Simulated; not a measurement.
## Atomic calculation, with input and output: Eu⁵⁺

- system: Eu⁵⁺ (Z = 63, 58 electrons) in the configuration [Xe] 4f3 6s1 (high spin).
- method: scalar-relativistic Kohn-Sham, PBEsol, spin-polarised, spherical densities, finite nucleus (the in-house radial solver)

**Key numbers**

- outcome: converged
- total energy: −10832.7970 hartree
- kinetic energy: 11604.4611 hartree
- electron–nucleus energy: −26219.8003 hartree
- Hartree energy: 4017.2483 hartree
- exchange–correlation energy: −234.706026 hartree
- radius at density 0.001 e/bohr³: 3.70 bohr
- SCF iterations: 14
- hardware: 1 CPU thread, shared host

**Input**
```
Z 63
configuration [Xe] 4f3 6s1
relativity scalar-relativistic
functional pbe_sol,pbe_sol
spin polarised
nucleus finite rms 5.1115 fm
c 137.035999084
```

Energies in input and log are in hartree, lengths in bohr (the nuclear radius in fm).

**The program's output**
```
1s      1   1.0000       -1779.81176293
2s      1   1.0000        -295.13846820
2p      1   3.0000        -263.37059654
3s      1   1.0000         -67.75877196
3p      1   3.0000         -57.87147856
3d      1   5.0000         -44.62432754
4s      1   1.0000         -16.17423894
4p      1   3.0000         -12.88404497
4d      1   5.0000          -8.29194970
4f      1   3.0000          -3.26174987
5s      1   1.0000          -4.22771403
5p      1   3.0000          -3.29512171
6s      1   1.0000          -1.66588152
1s      2   1.0000       -1779.81063443
2s      2   1.0000        -295.13636005
2p      2   3.0000        -263.36892663
3s      2   1.0000         -67.70610081
3p      2   3.0000         -57.81914099
3d      2   5.0000         -44.58370070
4s      2   1.0000         -16.05771710
4p      2   3.0000         -12.76900355
4d      2   5.0000          -8.17893613
4f      2   0.0000          -3.15411320
5s      2   1.0000          -4.17207716
5p      2   3.0000          -3.24861246
6s      2   0.0000          -1.60614764
Etot -10832.797009455502
Ekin 11604.461082353464
Encl -26219.800344938572
Eh 4017.248278728908
Exc -234.7060255993013
err 1.1404152631597798e-08
it 14
```

**Orbitals**

| orbital | occupation | energy (eV) | ⟨r⟩ (bohr) | outer maximum (bohr) |
| --- | --- | --- | --- | --- |
| 1s up | 1 | −48431.1 | 0.02233 | 0.0142 |
| 1s down | 1 | −48431.1 | 0.02233 | 0.0142 |
| 2s up | 1 | −8031.1 | 0.09516 | 0.0806 |
| 2s down | 1 | −8031.1 | 0.09516 | 0.0806 |
| 2p up | 3 | −7166.7 | 0.08393 | 0.0651 |
| 2p down | 3 | −7166.6 | 0.08392 | 0.0651 |
| 3s up | 1 | −1843.8 | 0.2498 | 0.229 |
| 3s down | 1 | −1842.4 | 0.2497 | 0.229 |
| 3p up | 3 | −1574.8 | 0.2483 | 0.225 |
| 3p down | 3 | −1573.3 | 0.2481 | 0.225 |
| 3d up | 5 | −1214.3 | 0.2262 | 0.184 |
| 3d down | 5 | −1213.2 | 0.2260 | 0.184 |
| 4s up | 1 | −440.123 | 0.5613 | 0.526 |
| 4s down | 1 | −436.953 | 0.5614 | 0.525 |
| 4p up | 3 | −350.593 | 0.5919 | 0.548 |
| 4p down | 3 | −347.462 | 0.5921 | 0.547 |
| 4d up | 5 | −225.635 | 0.6368 | 0.567 |
| 4d down | 5 | −222.560 | 0.6375 | 0.567 |
| 5s up | 1 | −115.042 | 1.255 | 1.16 |
| 5s down | 1 | −113.528 | 1.260 | 1.17 |
| 5p up | 3 | −89.665 | 1.399 | 1.28 |
| 4f up | 3 | −88.757 | 0.7457 | 0.557 |
| 5p down | 3 | −88.399 | 1.404 | 1.29 |
| 4f down | 0 | −85.828 | 0.7521 | 0.558 |
| 6s up | 1 | −45.331 | 2.596 | 2.49 |
| 6s down | 0 | −43.706 | 2.592 | 2.50 |

**Slater integrals of the outer shells (hartree)**

| integral | value |
| --- | --- |
| F0(6s,6s) | 0.3455 |
| F0(6s,4f) | 0.4484 |
| G3(6s,4f) | 0.0213 |
| F0(6s,5p) | 0.4142 |
| G1(6s,5p) | 0.0398 |
| F0(6s,5s) | 0.4217 |
| G0(6s,5s) | 0.0250 |
| F0(4f,4f) | 1.2266 |
| F2(4f,4f) | 0.6032 |
| F4(4f,4f) | 0.3828 |
| F6(4f,4f) | 0.2766 |
| F0(4f,5p) | 0.7731 |
| F2(4f,5p) | 0.2675 |
| G2(4f,5p) | 0.1175 |

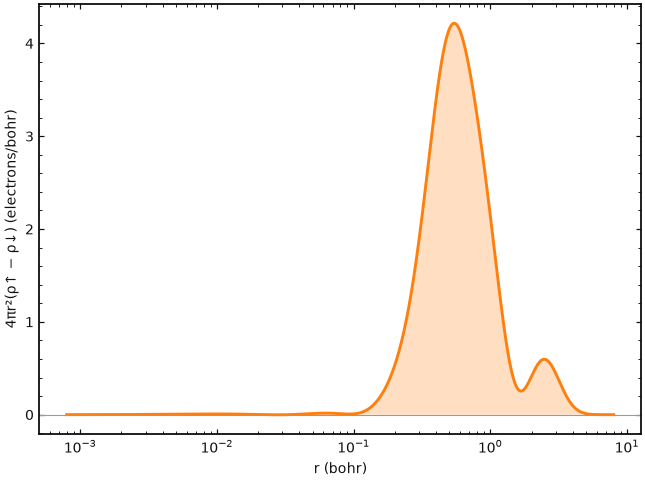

Figure 1. The radial spin density. The curve integrates to 4 unpaired electrons, held by 4f (+3) and 6s (+1). Its largest value, 4.22 electrons/bohr, lies near r = 0.54 bohr. Regions of the opposite sign are negligible.

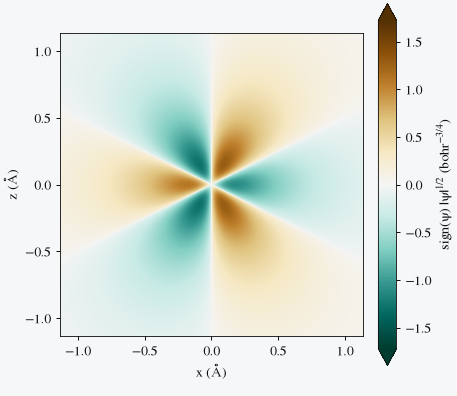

Figure 2. The 4f(xz²) orbital of down spin. The radial function comes from the spherical calculation and is multiplied by a real spherical harmonic; the overall sign is chosen so that the largest lobe of P(r) is positive; at the scalar-relativistic level it is the large component. In the xz plane through the nucleus, the colour gives the signed square root of ψ. (1 bohr = 0.529 Å.) It has the nodal plane yz and two cones about z and no radial node. The maximum of P² lies at 0.558 bohr, ⟨r⟩ = 0.752 bohr, 90 % of the charge lies within 1.22 bohr, and the eigenvalue is −85.8 eV (the orbital is empty).

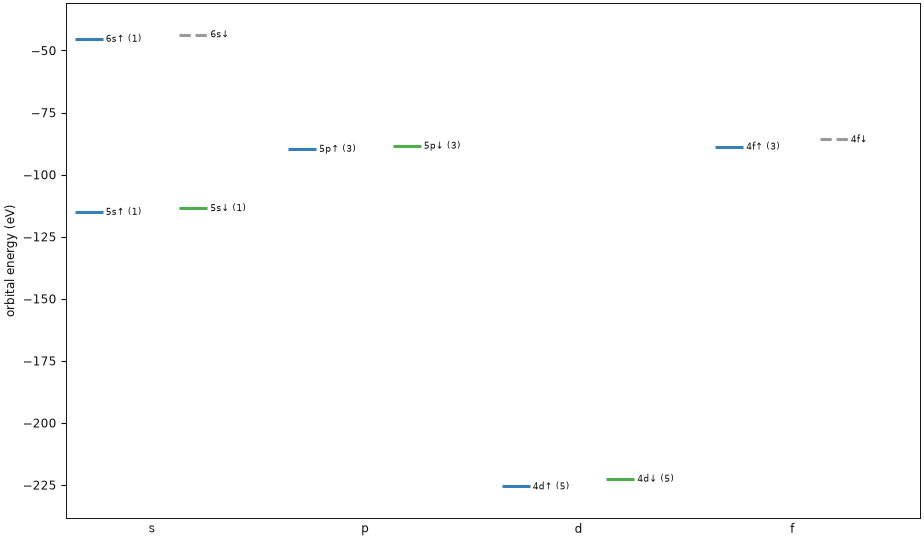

Figure 3. The outer levels are drawn (occupations in brackets, up spins at the left of each column and down spins at the right, empty levels dashed). The highest occupied level is 6s up at −45.3 eV. The highest 6 occupied levels, from the top down, are 6s up (−45.3 eV), 5p down (−88.4 eV), 4f up (−88.8 eV), 5p up (−89.7 eV), 5s down (−113.5 eV), 5s up (−115.0 eV). The lowest empty level drawn is 4f down at −85.8 eV. The largest exchange splitting (down less up) among the shells drawn in both spins is that of 4d, 3.08 eV. The order isn't aufbau: the empty 4f down level lies under the highest occupied one.

Time and hardware: the run behind this needed 0.22 s of wall time on one thread (processor not recorded).
